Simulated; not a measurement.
Single-point calculation of C$_{2}$H$_{7}$BFNSi

The run: single-point calculation of C$_{2}$H$_{7}$BFNSi. Method and program: RKS r2SCAN/cc-pVTZ-DK.

The geometry comes from this level: PBE0-D4/def2-TZVP. Figures and captions count atoms from 1; the log counts them from 0 in places.

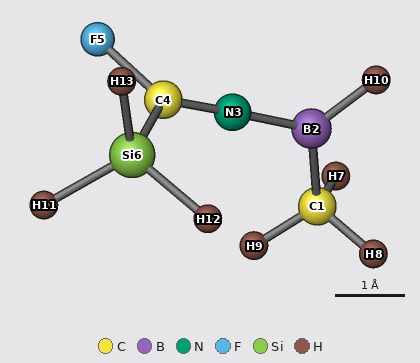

*The input geometry (ball-and-stick view, seen at a tilt; atoms are numbered from 1 in the order of the input).*

### Input
```yaml
crystal:
  periodic: [false, false, false]
  atoms:
    - {symbol: C, position_ang: [-1.682254, 1.214619, -1.353553]}
    - {symbol: B, position_ang: [-0.862844, 1.278856, -0.018557]}
    - {symbol: N, position_ang: [-0.286988, 0.164377, 0.538806]}
    - {symbol: C, position_ang: [0.268561, -0.820464, 1.014273]}
    - {symbol: F, position_ang: [-0.395910, -1.602455, 1.912743]}
    - {symbol: Si, position_ang: [2.021943, -1.451418, 0.665025]}
    - {symbol: H, position_ang: [-2.698919, 1.582889, -1.179402]}
    - {symbol: H, position_ang: [-1.243305, 1.894417, -2.091545]}
    - {symbol: H, position_ang: [-1.744990, 0.217053, -1.790666]}
    - {symbol: H, position_ang: [-0.702717, 2.311594, 0.572458]}
    - {symbol: H, position_ang: [1.928284, -2.829523, 0.125404]}
    - {symbol: H, position_ang: [2.637558, -0.532635, -0.318296]}
    - {symbol: H, position_ang: [2.781983, -1.462109, 1.938210]}
basis:
  gaussian: {orbitals: cc-pVTZ-DK, final_grid: {core_spheres: 8, valence_spheres: 7, degree: 23}}
hamiltonian: {xc: {name: r2SCAN}}
output: {forces: true}
```

Machine: 4 threads of Arm Neoverse V2, 23 GiB of memory available, shared host.

Command:
```bash
dft run in.yaml --threads 4 --pin off --events-out ev --progress --plain --max-ram 10444MiB
```

### What the program printed
```
Functional definition: r2SCAN
  name "r2SCAN"
  cite "Furness, Kaplan, Ning, Perdew & Sun, J. Phys. Chem. Lett. 11, 8208 (2020) doi:10.1021/acs.jpclett.0c02405"
  cite "Furness, Kaplan, Ning, Perdew & Sun, J. Phys. Chem. Lett. 11, 9248 (2020) doi:10.1021/acs.jpclett.0c03077"
  parent r2scan
  parameter k0 = 0.174
  parameter k1 = 0.065
  parameter a1 = 4.9479
  exchange = r2scan_x(k0 = k0, k1 = k1, a1 = a1)
  correlation = r2scan_c
1556 factors; their error is unknown
mean field evaluation 1: about -14956.9062 eV, gradient 7.4e1 eV
mean field evaluation 2: about -14932.4901 eV, gradient 1.2e2 eV
mean field evaluation 4: about -14968.2304 eV, gradient 9.9e0 eV
mean field evaluation 8: about -14968.4203 eV, gradient 2.6e-1 eV
mean field evaluation 16: about -14968.3628 eV, gradient 6.0e-3 eV
mean field -14968.36280930 eV, -550.0771873212 hartree, gradient 7.2e-5 eV, S^2 0.000000; 0 other end points of the search recorded, 0 dependent functions left out
the calculation of the forces begins
reference -14968.36282265 eV, -550.0771878115 hartree; 27, 27 occupied and 255, 255 virtual orbitals, 1556 factors
Total energy: -14968.36282265 eV, -550.0771878115 hartree
Relativity: scalar
Atom 0 at    -1.682254     1.214619    -1.353553 Å, force    -0.018776     0.001619    -0.036182 eV/Å
Atom 1 at    -0.862844     1.278856    -0.018557 Å, force    -0.005621     0.051977     0.024878 eV/Å
Atom 2 at    -0.286988     0.164377     0.538806 Å, force    -0.187867     0.314947    -0.148989 eV/Å
Atom 3 at     0.268561    -0.820464     1.014273 Å, force     0.375049    -0.071536    -0.117189 eV/Å
Atom 4 at    -0.395910    -1.602455     1.912743 Å, force    -0.187740    -0.263862     0.284597 eV/Å
Atom 5 at     2.021943    -1.451418     0.665025 Å, force    -0.005025    -0.006274     0.008036 eV/Å
Atom 6 at    -2.698919     1.582889    -1.179402 Å, force     0.022813    -0.003764    -0.018981 eV/Å
Atom 7 at    -1.243305     1.894417    -2.091545 Å, force    -0.023384    -0.011788     0.014698 eV/Å
Atom 8 at    -1.744990     0.217053    -1.790666 Å, force    -0.001308     0.027787     0.010488 eV/Å
Atom 9 at    -0.702717     2.311594     0.572458 Å, force    -0.009809    -0.009750    -0.020522 eV/Å
Atom 10 at     1.928284    -2.829523     0.125404 Å, force     0.007773    -0.021591    -0.002786 eV/Å
Atom 11 at     2.637558    -0.532635    -0.318296 Å, force     0.018904     0.000884    -0.011153 eV/Å
Atom 12 at     2.781983    -1.462109     1.938210 Å, force     0.014992    -0.008651     0.013106 eV/Å
Dipole moment:     0.250147    -0.068517    -0.178786 e Å
```

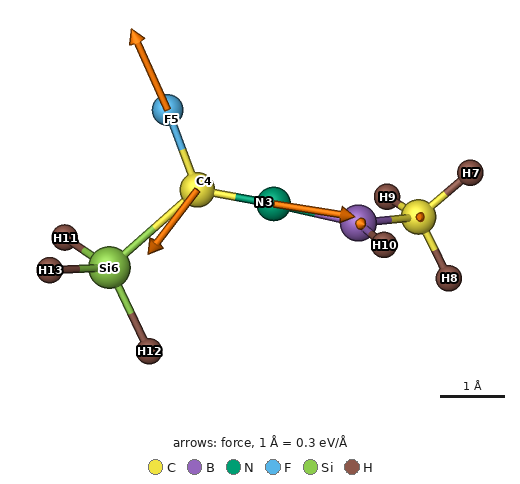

*Forces on the atoms as orange arrows (ball-and-stick view, seen at a tilt; atoms are numbered from 1 in the order of the input); the smallest are left out.*

The largest act on F5 (0.43 eV/Å); C4 (0.40 eV/Å); N3 (0.40 eV/Å). The geometry is not a stationary point of this energy.

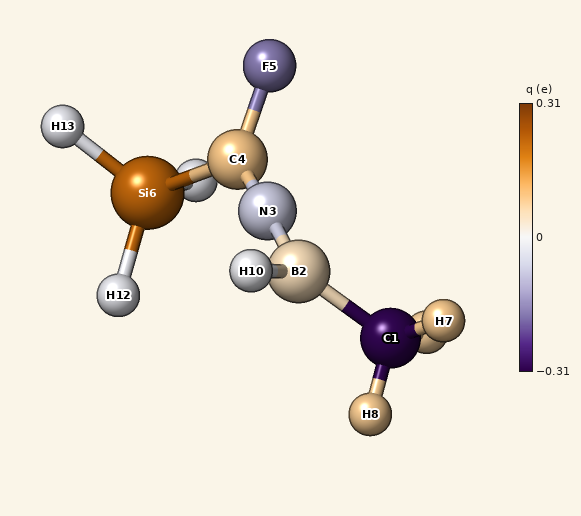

*Mulliken charges, as the colour of each atom (ball-and-stick view, seen at a tilt; atoms are numbered from 1 in the order of the input; Mulliken charges depend strongly on the basis).*

By element: C −0.30 to +0.09, B +0.06, N −0.07, F −0.17, Si +0.22 and H −0.02 to +0.09 e.

### Results in brief

| quantity | value |
| --- | --- |
| outcome | converged |
| total energy | −14968.3628 eV |
| SCF solution under orbital rotations | stable |
| largest force (length of the vector) | 0.431 eV/Å |
| dipole moment | 1.51 D |
| wall time | 2.8 s (CPU time 9.6 s) |
| peak memory | 0.38 GiB |
